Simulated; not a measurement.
Molecular dynamics, with input and output: C$_{10}$H$_{11}$N$_{3}$S (part 1 of 2)

The run: molecular dynamics of C$_{10}$H$_{11}$N$_{3}$S (dimethylphenylsulfonium dicyanamide), SMILES C[S+](C)c1ccccc1.N#C[N-]C#N. Method and program: RKS PBE-d3bj/def2-SVP.

The geometry comes from this level: PBE-D4/def2-SVP. Figures and captions count atoms from 1; the log counts them from 0 in places.

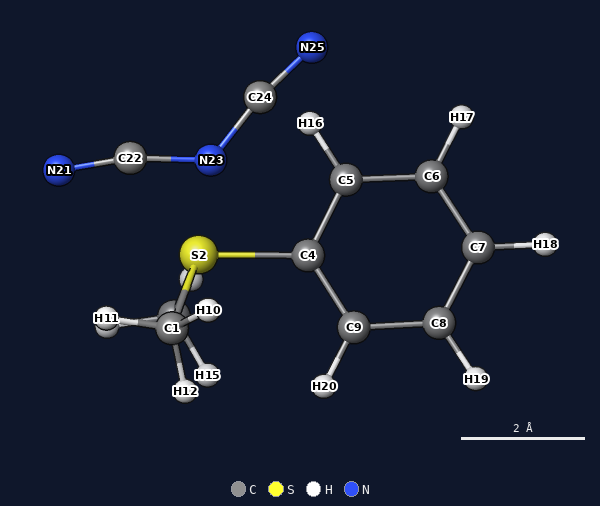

Figure 1. The input geometry (ball-and-stick view, seen at a tilt; atoms are numbered from 1 in the order of the input). Bond lengths as drawn: C–C 1.40 to 1.41 Å, C–H 1.10 to 1.11 Å, C–N 1.19 to 1.32 Å and C–S 1.79 to 1.84 Å.

## The input
```yaml
crystal:
  periodic: [false, false, false]
  atoms:
    - {symbol: C, position_ang: [2.024662, 1.183243, 0.278418]}
    - {symbol: S, position_ang: [1.222606, -0.198572, -0.591330]}
    - {symbol: C, position_ang: [1.383194, 0.415371, -2.320596]}
    - {symbol: C, position_ang: [-0.533356, 0.036001, -0.312270]}
    - {symbol: C, position_ang: [-1.290737, -1.133341, -0.132646]}
    - {symbol: C, position_ang: [-2.668354, -1.011130, 0.104230]}
    - {symbol: C, position_ang: [-3.268717, 0.254674, 0.154546]}
    - {symbol: C, position_ang: [-2.495371, 1.415241, -0.028339]}
    - {symbol: C, position_ang: [-1.118494, 1.314742, -0.262265]}
    - {symbol: H, position_ang: [1.614697, 1.158189, 1.304033]}
    - {symbol: H, position_ang: [3.099767, 0.922950, 0.312757]}
    - {symbol: H, position_ang: [1.832808, 2.137930, -0.243262]}
    - {symbol: H, position_ang: [2.464801, 0.431119, -2.556152]}
    - {symbol: H, position_ang: [0.870701, -0.320663, -2.967057]}
    - {symbol: H, position_ang: [0.932456, 1.418570, -2.438061]}
    - {symbol: H, position_ang: [-0.818679, -2.125031, -0.128971]}
    - {symbol: H, position_ang: [-3.260789, -1.920951, 0.277846]}
    - {symbol: H, position_ang: [-4.347908, 0.343348, 0.349627]}
    - {symbol: H, position_ang: [-2.965809, 2.408810, 0.020029]}
    - {symbol: H, position_ang: [-0.517232, 2.226589, -0.391781]}
    - {symbol: N, position_ang: [3.810183, -1.368243, 1.427525]}
    - {symbol: C, position_ang: [2.658648, -1.405530, 1.716457]}
    - {symbol: N, position_ang: [1.370153, -1.205936, 1.917014]}
    - {symbol: C, position_ang: [0.465868, -2.130389, 2.169224]}
    - {symbol: N, position_ang: [-0.465118, -2.847009, 2.341005]}
basis:
  gaussian: {orbitals: def2-SVP}
hamiltonian: {xc: {name: PBE}, dispersion: d3bj}
md: {timestep: 1 fs, n_steps: 12, ensemble: nve, temperature: 700, initial_velocities: maxwell_boltzmann, seed: 982}
scf: {omitted_lower_state_checks: [starts]}
```

Run as:
```bash
dft run in.yaml --threads 4 --pin off --events-out ev --progress --plain --max-ram 6963MiB
```

## The program's output
```
Functional definition: PBE
  name "PBE"
  cite "Perdew, Burke & Ernzerhof, Phys. Rev. Lett. 77, 3865 (1996) doi:10.1103/PhysRevLett.77.3865"
  parent pbe
  parameter kappa = 0.804
  parameter beta = 0.06672455060314922
  exchange = pbe_x(kappa = kappa, mu = beta*pi^2/3)
  correlation = pbe_c(beta = beta)
these checks for a lower state are left out or cut short: starts
2939 factors; their error is unknown
mean field evaluation 1: about -25786.0944 eV, gradient 1.1e2 eV
mean field evaluation 2: about -25614.2974 eV, gradient 2.3e2 eV
mean field evaluation 4: about -25812.0152 eV, gradient 2.7e1 eV
mean field evaluation 8: about -25814.0335 eV, gradient 2.6e0 eV
mean field evaluation 16: about -25813.8786 eV, gradient 2.2e-2 eV
mean field -25813.87861929 eV, -948.6425419836 hartree, gradient 3.8e-5 eV, S^2 0.000000; 0 other end points of the search recorded, 0 dependent functions left out
the calculation of the forces begins
reference -25813.87866822 eV, -948.6425437816 hartree; 54, 54 occupied and 201, 201 virtual orbitals, 2939 factors
md step     0: t =     0.00 fs  T =   700.0 K  F+E_penalty+E_count = -25814.80300672 eV  E_kin = 2.081086 eV  conserved = -25812.72192074 eV  (36 SCF iters)
these checks for a lower state are left out or cut short: starts, cluster_reference, orbital_swaps, neighbouring_geometries, increment
2939 factors; their error is unknown
mean field evaluation 32: about -25813.6858 eV, gradient 1.7e-5 eV
mean field -25813.68578223 eV, -948.6354553523 hartree, gradient 1.7e-5 eV, S^2 0.000000; 0 other end points of the search recorded, 0 dependent functions left out
[... from here on the field's lines of each further geometry are left out, up to the last ...]
md step     1: t =     1.00 fs  T =   639.6 K  F+E_penalty+E_count = -25814.60981502 eV  E_kin = 1.901491 eV  conserved = -25812.70832394 eV  (35 SCF iters, 3 dispersion substeps)
md step     2: t =     2.00 fs  T =   513.3 K  F+E_penalty+E_count = -25814.21336956 eV  E_kin = 1.525927 eV  conserved = -25812.68744255 eV  (36 SCF iters, 3 dispersion substeps)
md step     3: t =     3.00 fs  T =   418.1 K  F+E_penalty+E_count = -25813.92292423 eV  E_kin = 1.243007 eV  conserved = -25812.67991701 eV  (36 SCF iters, 3 dispersion substeps)
md step     4: t =     4.00 fs  T =   393.1 K  F+E_penalty+E_count = -25813.85687036 eV  E_kin = 1.168798 eV  conserved = -25812.68807224 eV  (36 SCF iters, 3 dispersion substeps)
md step     5: t =     5.00 fs  T =   402.3 K  F+E_penalty+E_count = -25813.89617109 eV  E_kin = 1.196036 eV  conserved = -25812.70013480 eV  (36 SCF iters, 3 dispersion substeps)
md step     6: t =     6.00 fs  T =   387.8 K  F+E_penalty+E_count = -25813.85785175 eV  E_kin = 1.152838 eV  conserved = -25812.70501328 eV  (37 SCF iters, 3 dispersion substeps)
md step     7: t =     7.00 fs  T =   333.8 K  F+E_penalty+E_count = -25813.68509788 eV  E_kin = 0.992406 eV  conserved = -25812.69269180 eV  (37 SCF iters, 3 dispersion substeps)
md step     8: t =     8.00 fs  T =   301.0 K  F+E_penalty+E_count = -25813.57193345 eV  E_kin = 0.894728 eV  conserved = -25812.67720581 eV  (36 SCF iters, 3 dispersion substeps)
md step     9: t =     9.00 fs  T =   349.8 K  F+E_penalty+E_count = -25813.72910547 eV  E_kin = 1.039998 eV  conserved = -25812.68910789 eV  (36 SCF iters, 3 dispersion substeps)
md step    10: t =    10.00 fs  T =   430.2 K  F+E_penalty+E_count = -25813.98922219 eV  E_kin = 1.279097 eV  conserved = -25812.71012473 eV  (36 SCF iters, 3 dispersion substeps)
md step    11: t =    11.00 fs  T =   449.2 K  F+E_penalty+E_count = -25814.04552851 eV  E_kin = 1.335595 eV  conserved = -25812.70993367 eV  (36 SCF iters, 3 dispersion substeps)
the calculation of the forces begins
reference -25812.95380105 eV, -948.6085555400 hartree; 54, 54 occupied and 201, 201 virtual orbitals, 2939 factors
these checks for a lower state are left out or cut short: starts
2939 factors; their error is unknown
mean field -25812.95375213 eV, -948.6085537424 hartree, gradient 2.2e-5 eV, S^2 0.000000; 0 other end points of the search recorded, 0 dependent functions left out
the calculation of the forces begins
reference -25812.95380105 eV, -948.6085555400 hartree; 54, 54 occupied and 201, 201 virtual orbitals, 2939 factors
md step    12: t =    12.00 fs  T =   400.6 K  F+E_penalty+E_count = -25813.88450907 eV  E_kin = 1.191000 eV  conserved = -25812.69350878 eV  (15 SCF iters, 3 dispersion substeps)
```

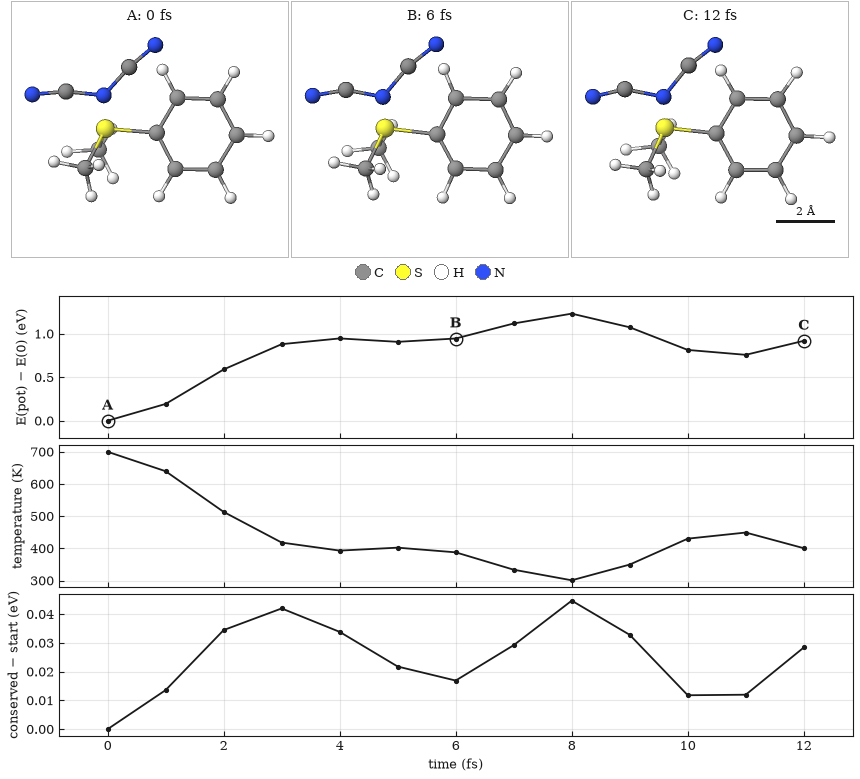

Figure 2. Frames of the molecular dynamics (ball-and-stick, seen at a tilt) above the curves, on which the letters mark them. The trajectory kept here has 13 frames over 12 fs. The temperature starts at 700 K, ranges from 301 to 700 K and averages 379 K over the second half. The potential energy ends 0.918 eV above its first value. The conserved quantity stays within 0.045 eV. After an unweighted best fit of the last frame on the first, the root-mean-square displacement is 0.12 Å, and N25 has moved furthest (0.24 Å).

```
Total energy: -25813.88455799 eV, -948.6427602266 hartree
Atom 0 at     1.989654     1.227162     0.247395 Å, force    -0.586486     0.726507    -0.610151 eV/Å
Atom 1 at     1.241936    -0.227764    -0.514969 Å, force    -0.363244    -0.095304    -0.196114 eV/Å
Atom 2 at     1.368529     0.279361    -2.309783 Å, force     2.270961     1.301250     0.814638 eV/Å
Atom 3 at    -0.520904     0.059498    -0.254018 Å, force    -0.684330     0.699721    -0.217095 eV/Å
Atom 4 at    -1.287022    -1.106767    -0.104370 Å, force     0.388098    -1.045282     1.302294 eV/Å
Atom 5 at    -2.666343    -1.003359     0.194690 Å, force    -0.831700     0.153175    -1.125308 eV/Å
Atom 6 at    -3.264096     0.270911     0.057436 Å, force    -1.787373    -0.718466     1.767095 eV/Å
Atom 7 at    -2.489861     1.425378    -0.010194 Å, force    -1.864298     1.814698    -1.065404 eV/Å
Atom 8 at    -1.147451     1.359625    -0.214969 Å, force     2.412498    -1.355850    -0.510929 eV/Å
Atom 9 at     1.581600     1.367269     1.264203 Å, force    -0.055869    -0.208997    -0.063243 eV/Å
Atom 10 at     3.056990     1.033509     0.282008 Å, force     0.706373    -0.139479     0.087999 eV/Å
Atom 11 at     1.744509     2.074292    -0.438441 Å, force     0.235492    -0.071262     0.468715 eV/Å
Atom 12 at     2.488527     0.341865    -2.614019 Å, force    -1.438744    -0.125893     0.534579 eV/Å
Atom 13 at     0.891658    -0.482607    -2.862340 Å, force    -0.841141    -1.412738    -0.973460 eV/Å
Atom 14 at     0.869272     1.243221    -2.471134 Å, force    -0.094144     0.278833    -0.069169 eV/Å
Atom 15 at    -0.753537    -2.090081     0.086121 Å, force    -0.639233     0.766996    -0.559372 eV/Å
Atom 16 at    -3.353315    -1.887403     0.383001 Å, force     1.018410     0.634953    -0.133355 eV/Å
Atom 17 at    -4.390423     0.391336     0.254683 Å, force     1.315893    -0.247069    -0.418981 eV/Å
Atom 18 at    -2.989264     2.449068    -0.130009 Å, force     0.449065    -1.155285     0.414827 eV/Å
Atom 19 at    -0.592054     2.267325    -0.459300 Å, force     0.291741     0.221536     0.223557 eV/Å
Atom 20 at     3.792871    -1.283712     1.394248 Å, force     2.528796    -0.192312    -0.493089 eV/Å
Atom 21 at     2.699054    -1.477195     1.748676 Å, force    -3.685227     1.249791     0.278322 eV/Å
Atom 22 at     1.379596    -1.144353     1.913815 Å, force    -0.201636    -2.950520     0.325187 eV/Å
Atom 23 at     0.471754    -2.186601     2.051943 Å, force     3.397346     3.623671    -0.024896 eV/Å
Atom 24 at    -0.472788    -2.850326     2.185937 Å, force    -1.941248    -1.752674     0.243354 eV/Å
Dipole moment:    -0.715572     1.475752    -1.543308 e Å
Checks for a lower state left out: starts
```

## Trajectory as extended XYZ (Å, eV, eV/Å), 13 frames, from step=0 to step=12
```
25
Properties=species:S:1:pos:R:3:forces:R:3 step=0 time_fs=0.0 energy=-25814.80301 temperature=700.0
C     2.0247    1.1832    0.2784    0.0021   0.0143  -0.0029
S     1.2226   -0.1986   -0.5913    0.0079   0.0035  -0.0143
C     1.3832    0.4154   -2.3206    0.0023   0.0005   0.0040
C    -0.5334    0.0360   -0.3123   -0.0037   0.0042  -0.0011
C    -1.2907   -1.1333   -0.1326    0.0004   0.0009  -0.0013
C    -2.6684   -1.0111    0.1042   -0.0174   0.0109   0.0020
C    -3.2687    0.2547    0.1545    0.0024  -0.0066  -0.0006
C    -2.4954    1.4152   -0.0283   -0.0110   0.0023   0.0015
C    -1.1185    1.3147   -0.2623    0.0079  -0.0017  -0.0032
H     1.6147    1.1582    1.3040   -0.0014  -0.0060  -0.0032
H     3.0998    0.9230    0.3128   -0.0034  -0.0040   0.0014
H     1.8328    2.1379   -0.2433   -0.0011  -0.0083  -0.0006
H     2.4648    0.4311   -2.5562   -0.0030   0.0010   0.0046
H     0.8707   -0.3207   -2.9671   -0.0015   0.0012   0.0031
H     0.9325    1.4186   -2.4381    0.0005  -0.0016   0.0034
H    -0.8187   -2.1250   -0.1290    0.0022   0.0076   0.0028
H    -3.2608   -1.9210    0.2778    0.0038   0.0047  -0.0001
H    -4.3479    0.3433    0.3496    0.0038  -0.0019  -0.0003
H    -2.9658    2.4088    0.0200    0.0025  -0.0095   0.0001
H    -0.5172    2.2266   -0.3918    0.0039  -0.0088  -0.0009
N     3.8102   -1.3682    1.4275   -0.0104   0.0069   0.0088
C     2.6586   -1.4055    1.7165   -0.0017  -0.0068  -0.0112
N     1.3702   -1.2059    1.9170    0.0135  -0.0064   0.0106
C     0.4659   -2.1304    2.1692   -0.0065   0.0001  -0.0044
N    -0.4651   -2.8470    2.3410    0.0083   0.0035   0.0021
25
Properties=species:S:1:pos:R:3:forces:R:3 step=1 time_fs=1.0 energy=-25814.60981 temperature=639.6
C     2.0231    1.1852    0.2780   -0.6115   0.4768  -0.2867
S     1.2247   -0.2011   -0.5849   -0.0963   0.0420  -0.0303
C     1.3778    0.4023   -2.3212    1.9348   0.8020   0.5805
C    -0.5378    0.0498   -0.3062    0.5302  -1.0003  -0.0967
C    -1.2803   -1.1300   -0.1352   -0.7079  -0.7040   0.3789
C    -2.6786   -1.0059    0.1168    0.7209  -1.0503  -0.2880
C    -3.2604    0.2530    0.1414   -1.5967   0.4228   0.5319
C    -2.4939    1.4140   -0.0242   -0.3161   0.9827  -0.1792
C    -1.1178    1.3091   -0.2579   -0.5235   0.6808   0.0336
H     1.6061    1.1847    1.3024    0.0529  -0.0548  -0.0461
H     3.0835    0.9291    0.2999    0.5085  -0.0787   0.0757
H     1.8143    2.1343   -0.2712    0.1253  -0.2781   0.2164
H     2.5021    0.4279   -2.5730   -1.2502  -0.0428   0.3045
H     0.8862   -0.3153   -2.9402   -0.6273  -0.9316  -0.7982
H     0.9304    1.4008   -2.4384   -0.0693   0.1704  -0.0197
H    -0.8214   -2.1570   -0.0958   -0.2017   0.8589  -0.1048
H    -3.2865   -1.9344    0.2840    0.4231   0.6179  -0.0701
H    -4.3703    0.3477    0.3572    0.9796  -0.0736  -0.2542
H    -2.9754    2.4414   -0.0010    0.4230  -0.9888   0.0335
H    -0.5511    2.2308   -0.4009    0.3004   0.1639  -0.0186
N     3.8112   -1.3599    1.4236   -0.8417  -0.1205   0.2506
C     2.6531   -1.4144    1.7222    1.6271   0.1803  -0.4351
N     1.3792   -1.1950    1.9146   -0.9630  -0.3952   0.2449
C     0.4742   -2.1326    2.1575   -1.2398  -0.7155   0.2485
N    -0.4756   -2.8540    2.3299    1.4193   1.0356  -0.2715
25
Properties=species:S:1:pos:R:3:forces:R:3 step=2 time_fs=2.0 energy=-25814.21337 temperature=513.3
C     2.0210    1.1876    0.2774   -1.0466   0.7926  -0.5071
S     1.2268   -0.2037   -0.5784   -0.1903   0.0785  -0.0466
C     1.3740    0.3899   -2.3213    3.1088   1.4211   1.0433
C    -0.5418    0.0627   -0.3002    1.0413  -2.0044  -0.1839
C    -1.2703   -1.1271   -0.1375   -1.3861  -1.1314   0.7458
C    -2.6882   -1.0014    0.1291    1.4305  -1.8263  -0.5786
C    -3.2535    0.2517    0.1287   -2.6842   0.8035   0.9520
C    -2.4926    1.4134   -0.0202   -0.4733   1.5469  -0.3739
C    -1.1175    1.3040   -0.2536   -0.9755   1.4577   0.0560
H     1.5980    1.2107    1.3002    0.1053  -0.1037  -0.0847
H     3.0722    0.9345    0.2878    0.8627  -0.1171   0.1366
H     1.7971    2.1280   -0.2972    0.2313  -0.4391   0.3827
H     2.5275    0.4243   -2.5870   -1.9358  -0.0873   0.4862
H     0.8956   -0.3188   -2.9211   -1.0759  -1.6229  -1.3725
H     0.9277    1.3847   -2.4389   -0.1199   0.2845  -0.0414
H    -0.8260   -2.1807   -0.0636   -0.2725   1.4180  -0.2268
H    -3.3082   -1.9420    0.2896    0.6883   0.9878  -0.0953
H    -4.3832    0.3513    0.3624    1.5135  -0.1117  -0.4354
H    -2.9809    2.4645   -0.0218    0.6570  -1.5693   0.1015
H    -0.5820    2.2366   -0.4102    0.5202   0.2504  -0.0259
N     3.8116   -1.3516    1.4199   -1.4647  -0.2570   0.4492
C     2.6489   -1.4230    1.7277    2.9657   0.3557  -0.7936
N     1.3876   -1.1843    1.9123   -1.8609  -0.7569   0.4527
C     0.4816   -2.1355    2.1459   -2.1703  -1.1906   0.4411
N    -0.4851   -2.8602    2.3187    2.5313   1.8213  -0.4813
25
Properties=species:S:1:pos:R:3:forces:R:3 step=3 time_fs=3.0 energy=-25813.92292 temperature=418.1
C     2.0181    1.1905    0.2763   -1.1025   0.8754  -0.6402
S     1.2288   -0.2062   -0.5720   -0.2698   0.1092  -0.0569
C     1.3727    0.3786   -2.3205    3.2613   1.3781   0.9607
C    -0.5450    0.0740   -0.2944    1.4720  -2.9130  -0.2587
C    -1.2615   -1.1252   -0.1391   -2.0164  -1.2173   1.0676
C    -2.6967   -0.9985    0.1409    2.0975  -2.1899  -0.8680
C    -3.2486    0.2510    0.1168   -3.2013   1.0736   1.2432
C    -2.4917    1.4142   -0.0165   -0.5020   1.6725  -0.5552
C    -1.1180    1.3000   -0.2492   -1.2723   2.2702   0.0472
H     1.5909    1.2357    1.2973    0.1457  -0.1503  -0.1007
H     3.0691    0.9388    0.2771    0.8856  -0.0836   0.1860
H     1.7820    2.1176   -0.3194    0.2963  -0.4459   0.4572
H     2.5343    0.4198   -2.5963   -2.1265  -0.1207   0.5608
H     0.8948   -0.3378   -2.9150   -1.0294  -1.5643  -1.3108
H     0.9238    1.3712   -2.4399   -0.1406   0.3016  -0.0579
H    -0.8332   -2.1908   -0.0336   -0.2120   1.6219  -0.3358
H    -3.3232   -1.9402    0.2942    0.7703   1.0644  -0.0745
H    -4.3817    0.3539    0.3634    1.6041  -0.1134  -0.5278
H    -2.9801    2.4726   -0.0416    0.7020  -1.7342   0.1776
H    -0.6080    2.2448   -0.4198    0.6371   0.2033  -0.0102
N     3.8110   -1.3435    1.4165   -1.7770  -0.3841   0.5729
C     2.6471   -1.4314    1.7325    3.7870   0.5178  -1.0369
N     1.3947   -1.1741    1.9104   -2.5659  -1.1074   0.6156
C     0.4872   -2.1392    2.1347   -2.7364  -1.3973   0.5649
N    -0.4929   -2.8652    2.3071    3.2933   2.3332  -0.6203
```

Run time: the run behind this (25 atoms in its input) took 78 s of wall time on 4 threads of Arm Neoverse V2. The host was shared, so the time is rough. The program was a development build.
